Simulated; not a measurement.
# C2H8S2Si: a spread of methods and bases

How do the results and run time of C2H8S2Si respond when the settings are drawn wide?

Program: an electronic-structure code, Gaussian basis. Level of theory: the settings change from run to run. These are calculated values, not measurements.

## (1) The geometry

The structure was relaxed beforehand with PBE0-D4 in a triple-zeta def2 set.

SMILES `C[SiH2]SSC`, 13 atoms, charge 0, spin multiplicity 1.

Atoms are counted from 1 here; the program's logs count them from 0.

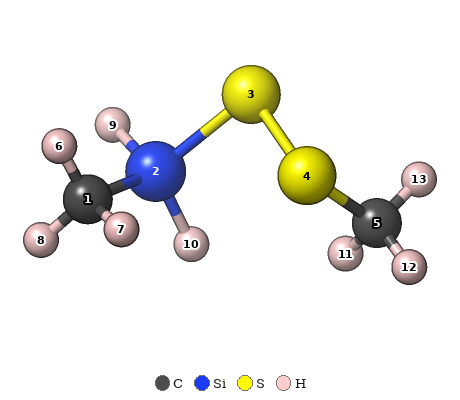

The geometry (carbon dark grey, silicon blue, sulfur yellow, hydrogen pink); atoms are numbered from 1 in the order of the file.

## (2) B97M-V/def2-mTZVPP

Options: coordinates scaled by 0.96, the search for lower states set to off.

Input file in.yaml:

```yaml
crystal:
  periodic: [false, false, false]
  atoms:
    - {symbol: C, position_ang: [-1.859040, 0.962233, 0.763025]}
    - {symbol: Si, position_ang: [-0.272105, 1.306012, 0.017815]}
    - {symbol: S, position_ang: [1.274859, 0.411560, 1.047943]}
    - {symbol: S, position_ang: [0.751650, -1.462130, 0.695173]}
    - {symbol: C, position_ang: [1.601786, -1.801183, -0.770861]}
    - {symbol: H, position_ang: [-1.899527, 1.340818, 1.739466]}
    - {symbol: H, position_ang: [-2.025451, -0.071974, 0.797509]}
    - {symbol: H, position_ang: [-2.628051, 1.403262, 0.200993]}
    - {symbol: H, position_ang: [0.026690, 2.703788, 0.046635]}
    - {symbol: H, position_ang: [-0.238354, 0.849486, -1.335042]}
    - {symbol: H, position_ang: [1.280642, -1.172846, -1.543242]}
    - {symbol: H, position_ang: [1.372584, -2.795278, -1.014995]}
    - {symbol: H, position_ang: [2.633807, -1.707156, -0.630210]}
basis:
  gaussian: {orbitals: def2-mTZVPP}
hamiltonian: {xc: {name: B97M-V}}
scf: {lower_state_search: off}
output: {forces: true}
```

Launch:

```console
$ dft run in.yaml --threads 2 --pin off --events-out ev --progress --plain --max-ram 32768MiB --backend cpu
```

The log of the run (excerpt; [...] marks lines left out):

```text
Functional definition: B97M-V
  name "B97M-V"
  cite "Mardirossian & Head-Gordon, J. Chem. Phys. 142, 074111 (2015) doi:10.1063/1.4907719"
  cite "Becke, J. Chem. Phys. 107, 8554 (1997) doi:10.1063/1.475007"
  cite "Vydrov & Van Voorhis, J. Chem. Phys. 133, 244103 (2010) doi:10.1063/1.3521275"
  # Of w^i u^j: cxij and so on, Table III.
[...]
  gx(w, u) = cx00 + cx01*u + cx02*u^2 + (cx10 + cx11*u)*w
  gss(w, u) = css00 + css02*u^2 + css10*w + (css32*w^3 + css42*w^4)*u^2
  gos(w, u) = cos00 + cos01*u + cos03*u^3 + cos10*w + cos32*w^3*u^2
[...]
      + integral(e_c_pw_mod_opposite_spin*gos(b97_w_opposite, b97_u_opposite)) + vv10(b, c)
[...]
1572 factors; their error is unknown
[...]
mean field -31747.28916526 eV, -1166.6913577378 hartree, gradient 9.0e-6 eV, S^2 0.000000; 0 other end points of the search recorded, 0 dependent functions left out
[...]
reference -31747.28922726 eV, -1166.6913600164 hartree; 33, 33 occupied and 126, 126 virtual orbitals, 1572 factors
Total energy: -31747.28922726 eV, -1166.6913600164 hartree
Atom 0 at    -1.859040     0.962233     0.763025 Å, force    -0.030248     0.070684    -0.038919 eV/Å
Atom 1 at    -0.272105     1.306012     0.017815 Å, force     0.005139     0.363823    -0.426123 eV/Å
Atom 2 at     1.274859     0.411560     1.047943 Å, force     1.855646     1.460773     1.287029 eV/Å
Atom 3 at     0.751650    -1.462130     0.695173 Å, force    -1.582805    -1.804537     1.451442 eV/Å
Atom 4 at     1.601786    -1.801183    -0.770861 Å, force     0.205212    -0.099372    -0.339007 eV/Å
Atom 5 at    -1.899527     1.340818     1.739466 Å, force    -0.117518     0.526419     1.411434 eV/Å
Atom 6 at    -2.025451    -0.071974     0.797509 Å, force    -0.299563    -1.478449     0.076257 eV/Å
Atom 7 at    -2.628051     1.403262     0.200993 Å, force    -1.155031     0.595191    -0.753783 eV/Å
Atom 8 at     0.026690     2.703788     0.046635 Å, force     0.222970     1.120687    -0.017260 eV/Å
Atom 9 at    -0.238354     0.849486    -1.335042 Å, force     0.024470    -0.331286    -1.094743 eV/Å
Atom 10 at     1.280642    -1.172846    -1.543242 Å, force    -0.408450     0.877609    -1.212639 eV/Å
Atom 11 at     1.372584    -2.795278    -1.014995 Å, force    -0.258310    -1.408136    -0.446784 eV/Å
Atom 12 at     2.633807    -1.707156    -0.630210 Å, force     1.538487     0.106593     0.103095 eV/Å
Dipole moment:    -0.136517    -0.101173    -0.258512 e Å
Checks for a lower state left out: stability, starts, cluster_reference, orbital_swaps, neighbouring_geometries, increment
```

It took 7 s on 2 threads of AMD EPYC 7R13, shared host.

Largest force 2.805 eV/Å, dipole 1.49 D.

## (3) r2SCAN0/6-31G

Input file in.yaml:

```yaml
crystal:
  periodic: [false, false, false]
  atoms:
    - {symbol: C, position_ang: [-1.936500, 1.002326, 0.794818]}
    - {symbol: Si, position_ang: [-0.283443, 1.360429, 0.018557]}
    - {symbol: S, position_ang: [1.327978, 0.428709, 1.091607]}
    - {symbol: S, position_ang: [0.782969, -1.523052, 0.724138]}
    - {symbol: C, position_ang: [1.668527, -1.876233, -0.802981]}
    - {symbol: H, position_ang: [-1.978674, 1.396685, 1.811944]}
    - {symbol: H, position_ang: [-2.109845, -0.074973, 0.830738]}
    - {symbol: H, position_ang: [-2.737554, 1.461731, 0.209367]}
    - {symbol: H, position_ang: [0.027802, 2.816446, 0.048579]}
    - {symbol: H, position_ang: [-0.248285, 0.884881, -1.390669]}
    - {symbol: H, position_ang: [1.334002, -1.221714, -1.607543]}
    - {symbol: H, position_ang: [1.429775, -2.911748, -1.057286]}
    - {symbol: H, position_ang: [2.743549, -1.778288, -0.656469]}
basis:
  gaussian: {orbitals: 6-31G}
hamiltonian: {xc: {name: r2SCAN0}}
```

Launched as before.

The log of the run (excerpt; [...] marks lines left out):

```text
Functional definition: r2SCAN0
  name "r2SCAN0"
  cite "Bursch, Neugebauer, Ehlert & Grimme, J. Chem. Phys. 156, 134105 (2022) doi:10.1063/5.0086040"
  cite "Furness, Kaplan, Ning, Perdew & Sun, J. Phys. Chem. Lett. 11, 8208 (2020) doi:10.1021/acs.jpclett.0c02405"
  cite "Furness, Kaplan, Ning, Perdew & Sun, J. Phys. Chem. Lett. 11, 9248 (2020) doi:10.1021/acs.jpclett.0c03077"
  parent r2scan
[...]
935 factors; integrals over basis functions are off by at most 2.1e-4 eV
[...]
mean field -31744.87506081 eV, -1166.6026410356 hartree, gradient 3.2e-5 eV, S^2 0.000000; 0 other end points of the search recorded, 0 dependent functions left out
reference -31744.87506850 eV, -1166.6026413182 hartree; 33, 33 occupied and 40, 40 virtual orbitals, 935 factors
Total energy: -31744.87506850 eV, -1166.6026413182 hartree
```

Run time: 2.5 s. Hardware: 2 threads of AMD EPYC 7R13, shared host.

## (4) B3LYP5/def2-mTZVP

Options: finite nuclei, high accuracy.

in.yaml, as its differences from that of step 3:

```diff
@@ -17,3 +17,5 @@
 basis:
-  gaussian: {orbitals: 6-31G}
-hamiltonian: {xc: {name: r2SCAN0}}
+  gaussian: {orbitals: def2-mTZVP, nuclear_model: gaussian}
+hamiltonian: {xc: {name: B3LYP5}}
+accuracy: high
+output: {forces: true}
```

Same command.

The log of the run (excerpt; [...] marks lines left out):

```text
Functional definition: B3LYP5
  name "B3LYP5"
  cite "Stephens, Devlin, Chabalowski & Frisch, J. Phys. Chem. 98, 11623 (1994) doi:10.1021/j100096a001"
  cite "Becke, Phys. Rev. A 38, 3098 (1988) doi:10.1103/PhysRevA.38.3098"
  cite "Lee, Yang & Parr, Phys. Rev. B 37, 785 (1988) doi:10.1103/PhysRevB.37.785"
  cite "Vosko, Wilk & Nusair, Can. J. Phys. 58, 1200 (1980) doi:10.1139/p80-159"
[...]
2689 factors; integrals over basis functions are off by at most 1.7e-8 eV
[...]
mean field -31749.66097197 eV, -1166.7785200266 hartree, gradient 5.0e-8 eV, S^2 0.000000; 0 other end points of the search recorded, 0 dependent functions left out
[...]
reference -31749.66102207 eV, -1166.7785218679 hartree; 33, 33 occupied and 95, 95 virtual orbitals, 2689 factors
Total energy: -31749.66102207 eV, -1166.7785218679 hartree
[...]
Atom 3 at     0.782969    -1.523052     0.724138 Å, force    -0.498276    -0.890512     0.449996 eV/Å
Atom 4 at     1.668527    -1.876233    -0.802981 Å, force     0.269009    -0.158325    -0.478575 eV/Å
Atom 5 at    -1.978674     1.396685     1.811944 Å, force    -0.062394    -0.022151    -0.007876 eV/Å
Atom 6 at    -2.109845    -0.074973     0.830738 Å, force    -0.069989     0.044256     0.031887 eV/Å
Atom 7 at    -2.737554     1.461731     0.209367 Å, force    -0.038236    -0.025261     0.047972 eV/Å
Atom 8 at     0.027802     2.816446     0.048579 Å, force    -0.018712    -0.052664    -0.009777 eV/Å
Atom 9 at    -0.248285     0.884881    -1.390669 Å, force    -0.013278     0.032604     0.050043 eV/Å
Atom 10 at     1.334002    -1.221714    -1.607543 Å, force     0.070245    -0.063675    -0.023117 eV/Å
Atom 11 at     1.429775    -2.911748    -1.057286 Å, force     0.046113     0.037046    -0.044024 eV/Å
Atom 12 at     2.743549    -1.778288    -0.656469 Å, force    -0.022852    -0.016564    -0.071571 eV/Å
Dipole moment:    -0.156725    -0.039417    -0.318855 e Å
```

It took 11 s on 2 threads of AMD EPYC 7R13, shared host; peak memory 0.63 GiB.

Largest force 1.115 eV/Å, dipole 1.72 D.

## (5) LC-wPBE/cc-pVDZ

in.yaml, as its differences from that of step 4:

```diff
@@ -17,5 +17,3 @@
 basis:
-  gaussian: {orbitals: def2-mTZVP, nuclear_model: gaussian}
-hamiltonian: {xc: {name: B3LYP5}}
-accuracy: high
-output: {forces: true}
+  gaussian: {orbitals: cc-pVDZ}
+hamiltonian: {xc: {name: LC-wPBE}}
```

Launched as before.

The log of the run (excerpt; [...] marks lines left out):

```text
Functional definition: LC-wPBE
  name "LC-wPBE"
  cite "Vydrov & Scuseria, J. Chem. Phys. 125, 234109 (2006) doi:10.1063/1.2409292"
  cite "Heyd & Scuseria, J. Chem. Phys. 120, 7274 (2004) doi:10.1063/1.1668634"
  cite "Ernzerhof & Perdew, J. Chem. Phys. 109, 3313 (1998) doi:10.1063/1.476928"
  cite "Perdew, Burke & Ernzerhof, Phys. Rev. Lett. 77, 3865 (1996) doi:10.1103/PhysRevLett.77.3865"
  parent pbe
[...]
1564 factors; their error is unknown
501 factors; integrals over basis functions are off by at most 1.9e-5 eV
[...]
mean field -31743.82577161 eV, -1166.5640803687 hartree, gradient 4.4e-5 eV, S^2 0.000000; 0 other end points of the search recorded, 0 dependent functions left out
reference -31743.82577162 eV, -1166.5640803690 hartree; 33, 33 occupied and 89, 89 virtual orbitals, 1564 factors
Total energy: -31743.82577162 eV, -1166.5640803690 hartree
```

It took 2.2 s on 2 threads of AMD EPYC 7R13, shared host.

## (6) HSE06/6-31G*

Set apart from the defaults: atoms shaken by 0.03 Å, a grid of angular degree 23, D4 dispersion.

Input file in.yaml:

```yaml
crystal:
  periodic: [false, false, false]
  atoms:
    - {symbol: C, position_ang: [-1.890570, 1.037985, 0.761067]}
    - {symbol: Si, position_ang: [-0.286031, 1.355162, 0.001253]}
    - {symbol: S, position_ang: [1.306143, 0.405548, 1.071542]}
    - {symbol: S, position_ang: [0.787439, -1.545526, 0.714253]}
    - {symbol: C, position_ang: [1.686165, -1.904642, -0.834888]}
    - {symbol: H, position_ang: [-1.964277, 1.343919, 1.834627]}
    - {symbol: H, position_ang: [-2.066291, -0.048037, 0.834919]}
    - {symbol: H, position_ang: [-2.737239, 1.487107, 0.225997]}
    - {symbol: H, position_ang: [0.015982, 2.798778, 0.052064]}
    - {symbol: H, position_ang: [-0.254722, 0.850110, -1.375048]}
    - {symbol: H, position_ang: [1.342699, -1.261035, -1.621684]}
    - {symbol: H, position_ang: [1.398710, -2.935248, -1.049261]}
    - {symbol: H, position_ang: [2.775618, -1.747999, -0.637236]}
basis:
  gaussian: {orbitals: "6-31G*", final_grid: {core_spheres: 8, valence_spheres: 7, degree: 23}}
hamiltonian: {xc: {name: HSE06}, dispersion: d4}
output: {forces: true}
```

Same command.

The log of the run (excerpt; [...] marks lines left out):

```text
Functional definition: HSE06
  name "HSE06"
  cite "Heyd, Scuseria & Ernzerhof, J. Chem. Phys. 118, 8207 (2003) doi:10.1063/1.1564060"
  cite "Krukau, Vydrov, Izmaylov & Scuseria, J. Chem. Phys. 125, 224106 (2006) doi:10.1063/1.2404663"
  cite "Heyd & Scuseria, J. Chem. Phys. 120, 7274 (2004) doi:10.1063/1.1668634"
  cite "Ernzerhof & Perdew, J. Chem. Phys. 109, 3313 (1998) doi:10.1063/1.476928"
  cite "Perdew, Burke & Ernzerhof, Phys. Rev. Lett. 77, 3865 (1996) doi:10.1103/PhysRevLett.77.3865"
  parent pbe
[...]
  # The whole range is PBE's own exchange, as in plane waves. The composition of these papers is wPBEh.
[...]
1041 factors; integrals over basis functions are off by at most 8.1e-4 eV
140 factors; integrals over basis functions are off by at most 3.5e-7 eV
[...]
Atom 3 at     0.787439    -1.545526     0.714253 Å, force    -0.174827    -0.523638    -0.146061 eV/Å
Atom 4 at     1.686165    -1.904642    -0.834888 Å, force     0.583012     0.109542     1.207966 eV/Å
Atom 5 at    -1.964277     1.343919     1.834627 Å, force     0.239374     0.218019    -0.753601 eV/Å
Atom 6 at    -2.066291    -0.048037     0.834919 Å, force    -0.033891     0.103199    -0.372141 eV/Å
Atom 7 at    -2.737239     1.487107     0.225997 Å, force     0.105897    -0.032163    -0.033672 eV/Å
Atom 8 at     0.015982     2.798778     0.052064 Å, force     0.190871     0.272854    -0.102864 eV/Å
Atom 9 at    -0.254722     0.850110    -1.375048 Å, force     0.013115    -0.075712    -0.475087 eV/Å
Atom 10 at     1.342699    -1.261035    -1.621684 Å, force    -0.163224     0.408651    -0.564391 eV/Å
Atom 11 at     1.398710    -2.935248    -1.049261 Å, force     0.401426    -0.157236    -0.176578 eV/Å
Atom 12 at     2.775618    -1.747999    -0.637236 Å, force    -0.780260    -0.444825    -0.422720 eV/Å
Dipole moment:    -0.221383    -0.026903    -0.357360 e Å
```

Wall time 2.5 s (2 threads of AMD EPYC 7R13, shared host).

Largest force 2.423 eV/Å, dipole 2.02 D.

[end of part 1 of 2]
